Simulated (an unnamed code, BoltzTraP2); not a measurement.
## Strain and the band edges of LiCl

Aim: how do the band edges of LiCl move and split under small strains? The cell was relaxed beforehand at this level; its volume lies 11.0 % under that of the starting entry.

Main program and level: unnamed code; DFT LDA, scalar-relativistic, plane waves, PAW.

## Step 1: Starting point

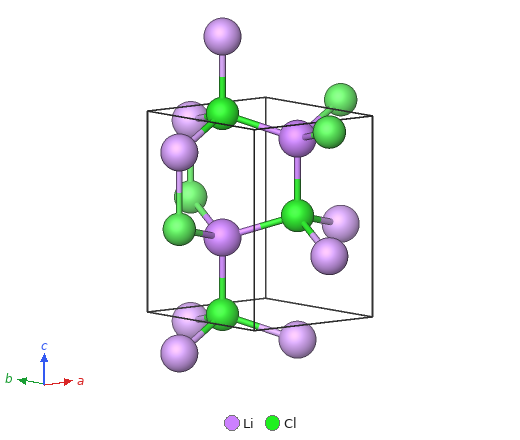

Start, viewed from a free direction; lithium purple, chlorine green. Some periodic images of atoms are drawn too.

## Step 2: Tighter thresholds

The runs that follow take small differences, which need a base closer to rest than an ordinary relaxation gives.

input.yaml reads:

```yaml
crystal:
  lattice:
    - [3.7982039806, 0.0, 0.0]
    - [-1.8991019903, 3.2893411359, 0.0]
    - [0.0, 0.0, 6.0433601828]
  atoms:
    - { symbol: Li, position: [0.6666666667, 0.3333333333, 0.8787260396] }
    - { symbol: Li, position: [0.3333333333, 0.6666666667, 0.3787260396] }
    - { symbol: Cl, position: [0.6666666667, 0.3333333333, 0.4962749604] }
    - { symbol: Cl, position: [0.3333333333, 0.6666666667, 0.9962749604] }
kpoints:
  mp_grid: { grid: [9, 9, 4] }
hamiltonian:
  xc: lda
scf:
  occupations: { method: fixed }
output:
  forces: true
  stress: true
  eigenvalues: true
relax:
  adjacent_minimum: "off"
  f_tol: 0.001
  max_steps: 60
  cell: { stress_tol: 0.01 }
```

Launch:

```sh
$ dft run input.yaml --threads 2 --pin off --max-ram 5120MiB --backend cpu --events-out ev --progress --plain --runs-dir out
```

Numbers of over 12 decimals in the logs are rounded to 6 here.

Log:

```text
Engine: dft, x86_64-unknown-linux-gnu
Pseudopotentials: kind: paw
Pseudopotential: Li, paw, valence charge 3, recommended cutoff 420 eV (normal), Li.paw
Pseudopotential: Cl, paw, valence charge 7, recommended cutoff 420 eV (normal), Cl.paw
Functional definition: SPW92
  exchange = slater_x
  correlation = pw_c
Crystal: 4 atoms, lattice volume = 75.503 Å³
Basis set: ecut = 420 eV, 1461 PW (Γ)
[...]
cell:  # Å, volume = 75.4814 Å³
    - [3.799213, 0, 0]
    - [-1.899606, 3.290215, 0]
    - [0, 0, 6.038403]
  atoms:
    - { symbol: Li, position: [0.666667, 0.333333, 0.878901] }
    - { symbol: Li, position: [0.333333, 0.666667, 0.378901] }
    - { symbol: Cl, position: [0.666667, 0.333333, 0.496100] }
    - { symbol: Cl, position: [0.333333, 0.666667, 0.996100] }
[key lines of the parts left out:]
SCF converged after 4 iterations
Free energy (F): -2498.817330 eV
Fermi energy:    0.208487 eV
P = ⅓ Tr σ = 0.0029 GPa (0.029 kbar)
```

It took 6.8 s on 2 threads of Intel Xeon Platinum 8259CL at 2.50GHz (Skylake/Cascade Lake), shared host; peak memory 0.43 GiB; 13 s of CPU time.

Little changed from the start: no atom moved by 0.005 Å and no cell edge by 0.1 %.

Numbers from this step:

```yaml
free_energy: -2498.8173 eV
pressure: 0.002901 GPa
energy_per_atom: -624.7043 eV
volume_per_atom: 18.87 Å³
vbm_k: 0, 0, 0
cbm_k: 0, 0, 0
gap_on_the_ground_state_mesh: 5.857 eV
direct_gap_on_the_ground_state_mesh: 5.857 eV
```

## Step 3: Effective masses

The curvature is taken from levels at small steps around each extremum, in 13 directions and at two step lengths.

input.yaml reads:

```yaml
crystal:
  lattice:
    - [3.7992126108, 0.0, 0.0]
    - [-1.8996063054, 3.2902146353, 0.0]
    - [0.0, 0.0, 6.0384026158]
  atoms:
    - { symbol: Li, position: [0.6666666667, 0.3333333333, 0.8789013455] }
    - { symbol: Li, position: [0.3333333333, 0.6666666667, 0.3789013455] }
    - { symbol: Cl, position: [0.6666666667, 0.3333333333, 0.4960996545] }
    - { symbol: Cl, position: [0.3333333333, 0.6666666667, 0.9960996545] }
kpoints:
  mp_grid: { grid: [9, 9, 4] }
hamiltonian:
  xc: lda
scf:
  occupations: { method: gaussian, width: 0.01 }
  n_extra_bands: 10
output:
  eigenvalues: true
  eigenstates:
    kpoints:
      - [0.0, 0.0, 0.0]
      - [0.004837308, -0.002418654, 0.0]
      - [0.0, 0.004189231, 0.0]
      - [0.0, 0.0, 0.007688333]
      - [0.003420493, 0.001251987, 0.0]
      - [0.003420493, -0.00467248, 0.0]
      - [0.003420493, -0.001710247, 0.005436472]
      - [0.003420493, -0.001710247, -0.005436472]
      [... 98 more points cut here ...]
checkpoint:
  read: start.run
  write: ck
  compress: false
  write_wavefunctions: false
  write_every: 100000
```

Log:

```text
[...]
Crystal: 4 atoms, lattice volume = 75.481 Å³
Basis set: ecut = 420 eV, 1461 PW (Γ)
Bands: 20, of which v1, the nominal top of the filled ones, is band 10 counted from 1 (9 counted from 0)
Symmetry: 12 space group operations
[...]
k-points: 36 of 324 (time reversal used)
[...]
--- Band table (eV; the first three rows and the last of 36) ---
  k-point 0: bands = [... 6 lower, -0.3192, 0.0888, 0.0888, 0.2085, 6.0656, 8.2878, 9.8115, 9.8115, ... 6 higher]
  k-point 1: bands = [... 6 lower, -0.2619, -0.2506, 0.0266, 0.0266, 6.5199, 8.0879, 9.8219, 9.8219, ... 6 higher]
  k-point 2: bands = [... 6 lower, -0.1201, -0.1201, -0.1201, -0.1201, 7.4267, 7.4267, 10.0428, 10.0428, ... 6 higher]
  k-point 35: bands = [... 6 lower, -1.5658, -1.5658, -0.2977, -0.2977, 8.6398, 8.6398, 8.8398, 8.8398, ... 6 higher]
[key lines of the parts left out:]
SCF converged after 2 iterations
Free energy (F): -2498.817330 eV
Fermi energy:    3.137062 eV
```

The job ended after 10 s (2 threads; peak memory 0.42 GiB).

Numbers from this step:

```
gap                             : 5.857 eV
least direct gap at the extrema : 5.857 eV
```

Principal masses from central differences at 0.008 and 0.03 1/Å; none where several bands meet, where no mass tensor could be fitted or where the gap at the point is too small for a parabola. Band extrema:

```
      band  point  k1  k2  k3  valleys in the zone  degeneracy  E - E_VBM (eV)  direct gap there (eV)  m1 (m_e)  m2 (m_e)  m3 (m_e)  DOS mass of one valley (m_e)  conductivity mass (m_e)  non-parabolicity (1/eV)
conduction      Γ   0   0   0                    1           1           5.857                  5.857     0.505     0.511     0.511                         0.509                    0.509                        -
   valence      Γ   0   0   0                    1           1               0                  5.857     0.503       3.7       3.7                           1.9                     1.19                        -
```

The refined gap is 5.857 eV, within a few meV of the value on the ground-state mesh.

## Step 4: Strained cell: uniform, +0.5 %

Uniform scaling of the cell gives the volume potentials and the stiffness against it.

The cell differs from the one that the last finished run ended in (a 3.799 → 3.818 Å, b 3.799 → 3.818 Å, c 6.038 → 6.069 Å).

input.yaml reads:

```yaml
crystal:
  lattice:
    - [3.8182086738, 0.0, 0.0]
    - [-1.9091043369, 3.3066657085, 0.0]
    - [0.0, 0.0, 6.0685946289]
  atoms:
    - { symbol: Li, position: [0.6666666667, 0.3333333333, 0.8789013455] }
    - { symbol: Li, position: [0.3333333333, 0.6666666667, 0.3789013455] }
    - { symbol: Cl, position: [0.6666666667, 0.3333333333, 0.4960996545] }
    - { symbol: Cl, position: [0.3333333333, 0.6666666667, 0.9960996545] }
kpoints:
  mp_grid: { grid: [6, 6, 4] }
hamiltonian:
  xc: lda
scf:
  occupations: { method: gaussian, width: 0.01 }
  n_extra_bands: 7
output:
  forces: true
  stress: true
  eigenvalues: true
  eigenstates: { kpoints: [[0.0, 0.0, 0.0], [0.0, 0.0, 0.0]] }
  write_potential: true
  volumetric_format: npy
relax:
  adjacent_minimum: "off"
  f_tol: 0.002
  max_steps: 30
```

Log:

```text
[...]
--- Relaxed structure (2 steps of the walk, 2 accepted, 0 SCFs on fresh bases) ---
  F+E_penalty+E_count = -2498.81575538 eV   max|allowed force component| = 9.124e-4 eV/Å
  atoms:
    - { symbol: Li, position: [0.666667, 0.333333, 0.878901] }
    - { symbol: Li, position: [0.333333, 0.666667, 0.3789013455] }
    - { symbol: Cl, position: [0.666667, 0.333333, 0.4960996545] }
    - { symbol: Cl, position: [0.333333, 0.666667, 0.9960996545] }
[key lines of the parts left out:]
SCF converged after 2 iterations
Free energy (F): -2498.815755 eV
Fermi energy:    2.997879 eV
P = ⅓ Tr σ = -0.4339 GPa (-4.339 kbar)
```

The job ended after 2.8 s (2 threads; peak memory 0.4 GiB).

No atom moved by 0.005 Å in the relaxation.

From the run's Fermi level; bands 1 to 10 are filled. Levels at the listed points:

```
k1  k2  k3  band 8 (eV)  band 9 (eV)  band 10 (eV)  band 11 (eV)  band 12 (eV)  band 13 (eV)
 0   0   0       -3.019       -3.019        -2.902         2.902         5.135         6.692
 0   0   0       -3.019       -3.019        -2.902         2.902         5.135         6.692
```

The pressure is -0.43 GPa.

## Step 5: Strained cell: uniform, -0.5 %

The same strain reversed: the difference of the two runs gives the linear term.

The cell differs from the one that the last finished run ended in (a 3.818 → 3.780 Å, b 3.818 → 3.780 Å, c 6.069 → 6.008 Å).

Edit input.yaml of step 4 so:

```diff
@@ -2,5 +2,5 @@
   lattice:
-    - [3.8182086738, 0.0, 0.0]
-    - [-1.9091043369, 3.3066657085, 0.0]
-    - [0.0, 0.0, 6.0685946289]
+    - [3.7802165477, 0.0, 0.0]
+    - [-1.8901082739, 3.2737635621, 0.0]
+    - [0.0, 0.0, 6.0082106027]
   atoms:
```

Log:

```text
[...]
Crystal: 4 atoms, lattice volume = 74.355 Å³
Basis set: ecut = 420 eV, 1461 PW (Γ)
Bands: 17, of which v1, the nominal top of the filled ones, is band 10 counted from 1 (9 counted from 0)
Symmetry: 12 space group operations
[...]
k-points: 21 of 144 (time reversal used)
[...]
--- Relaxed structure (2 steps of the walk, 2 accepted, 0 SCFs on fresh bases) ---
  F+E_penalty+E_count = -2498.81566015 eV   max|allowed force component| = 1.202e-3 eV/Å
  atoms:
    - { symbol: Li, position: [0.666667, 0.333333, 0.878901] }
    - { symbol: Li, position: [0.333333, 0.666667, 0.378901] }
    - { symbol: Cl, position: [0.666667, 0.333333, 0.496100] }
    - { symbol: Cl, position: [0.333333, 0.666667, 0.996100] }
[key lines of the parts left out:]
SCF converged after 2 iterations
Free energy (F): -2498.815660 eV
Fermi energy:    3.279662 eV
P = ⅓ Tr σ = 0.4716 GPa (4.716 kbar)
```

Run time: 3 s. Hardware: 2 threads; peak memory 0.4 GiB; 5.5 s of CPU time.

Hardly anything moved in the relaxation; the energy changed by under 0.2 meV an atom.

From the run's Fermi level; bands 1 to 10 are filled. Levels at the listed points:

```
k1  k2  k3  band 8 (eV)  band 9 (eV)  band 10 (eV)  band 11 (eV)  band 12 (eV)  band 13 (eV)
 0   0   0       -3.078       -3.078        -2.956         2.956         5.167         6.655
 0   0   0       -3.078       -3.078        -2.956         2.956         5.167         6.655
```

The pressure is 0.47 GPa.

## Step 6: Strained cell: along x, +0.5 %

A stretch along x gives the potentials and stresses for that axis.

The cell differs from the one that the last finished run ended in (a 3.780 → 3.818 Å, b 3.780 → 3.804 Å, c 6.008 → 6.038 Å).

Edit input.yaml of step 5 so:

```diff
@@ -2,5 +2,5 @@
   lattice:
-    - [3.7802165477, 0.0, 0.0]
-    - [-1.8901082739, 3.2737635621, 0.0]
-    - [0.0, 0.0, 6.0082106027]
+    - [3.8182086738, 0.0, 0.0]
+    - [-1.9091043369, 3.2902146353, 0.0]
+    - [0.0, 0.0, 6.0384026158]
   atoms:
```

Log:

```text
[...]
Crystal: 4 atoms, lattice volume = 75.859 Å³
Basis set: ecut = 420 eV, 1461 PW (Γ)
Bands: 17, of which v1, the nominal top of the filled ones, is band 10 counted from 1 (9 counted from 0)
Symmetry: 4 space group operations
[...]
k-points: 39 of 144 (time reversal used)
[...]
--- Relaxed structure (3 steps of the walk, 3 accepted, 0 SCFs on fresh bases) ---
  F+E_penalty+E_count = -2498.81707546 eV   max|allowed force component| = 2.129e-4 eV/Å
  atoms:
    - { symbol: Li, position: [0.666809, 0.333618, 0.879198] }
    - { symbol: Li, position: [0.333191, 0.666382, 0.379198] }
    - { symbol: Cl, position: [0.667265, 0.334530, 0.495803] }
    - { symbol: Cl, position: [0.332735, 0.665470, 0.995803] }
[key lines of the parts left out:]
SCF converged after 4 iterations
Free energy (F): -2498.817075 eV
Fermi energy:    3.094185 eV
P = ⅓ Tr σ = -0.1479 GPa (-1.479 kbar)
```

The job ended after 6.8 s (2 threads; peak memory 0.43 GiB; 13 s of CPU time).

No atom moved by 0.005 Å in the relaxation.

From the run's Fermi level; bands 1 to 10 are filled. Levels at the listed points:

```
k1  k2  k3  band 8 (eV)  band 9 (eV)  band 10 (eV)  band 11 (eV)  band 12 (eV)  band 13 (eV)
 0   0   0       -3.053       -3.038        -2.916         2.916         5.141         6.641
 0   0   0       -3.053       -3.038        -2.916         2.916         5.141         6.641
```

## Step 7: Strained cell: along x, -0.5 %

The opposite sign, so that central differences cancel the even orders.

The cell differs from the one that the last finished run ended in (a 3.818 → 3.780 Å, b 3.804 → 3.794 Å, γ 120.1 → 119.9°).

Edit input.yaml of step 6 so:

```diff
@@ -2,4 +2,4 @@
   lattice:
-    - [3.8182086738, 0.0, 0.0]
-    - [-1.9091043369, 3.2902146353, 0.0]
+    - [3.7802165477, 0.0, 0.0]
+    - [-1.8901082739, 3.2902146353, 0.0]
     - [0.0, 0.0, 6.0384026158]
```

Log:

```text
[...]
Crystal: 4 atoms, lattice volume = 75.104 Å³
Basis set: ecut = 420 eV, 1461 PW (Γ)
Bands: 17, of which v1, the nominal top of the filled ones, is band 10 counted from 1 (9 counted from 0)
Symmetry: 4 space group operations
[...]
k-points: 39 of 144 (time reversal used)
[...]
--- Relaxed structure (3 steps of the walk, 3 accepted, 0 SCFs on fresh bases) ---
  F+E_penalty+E_count = -2498.81705348 eV   max|allowed force component| = 2.739e-4 eV/Å
  atoms:
    - { symbol: Li, position: [0.666532, 0.333065, 0.878611] }
    - { symbol: Li, position: [0.333468, 0.666935, 0.378611] }
    - { symbol: Cl, position: [0.666059, 0.332118, 0.496390] }
    - { symbol: Cl, position: [0.333941, 0.667882, 0.996390] }
[key lines of the parts left out:]
SCF converged after 4 iterations
Free energy (F): -2498.817053 eV
Fermi energy:    3.180409 eV
P = ⅓ Tr σ = 0.1574 GPa (1.574 kbar)
```

It took 6.7 s on 2 threads; peak memory 0.43 GiB; 13 s of CPU time.

Hardly anything moved in the relaxation; the energy changed by under 0.2 meV an atom.

From the run's Fermi level; bands 1 to 10 are filled. Levels at the listed points:

```
k1  k2  k3  band 8 (eV)  band 9 (eV)  band 10 (eV)  band 11 (eV)  band 12 (eV)  band 13 (eV)
 0   0   0       -3.059       -3.043        -2.941         2.941          5.16         6.658
 0   0   0       -3.059       -3.043        -2.941         2.941          5.16         6.658
```

(Continued in part 2 of 2.)

[Launcher and loader lines and one remark on files are left out of these logs.]

[Logs are printed without paths, hosts, clocks, repeated set-up lines and the standing remarks that a program may print on its own settings, such as how far it seeks lower states.]

[Hosts, paths, dates, database ids (printed as entryN), source tags and the programs' standing remarks are cut or masked in the printed files.]
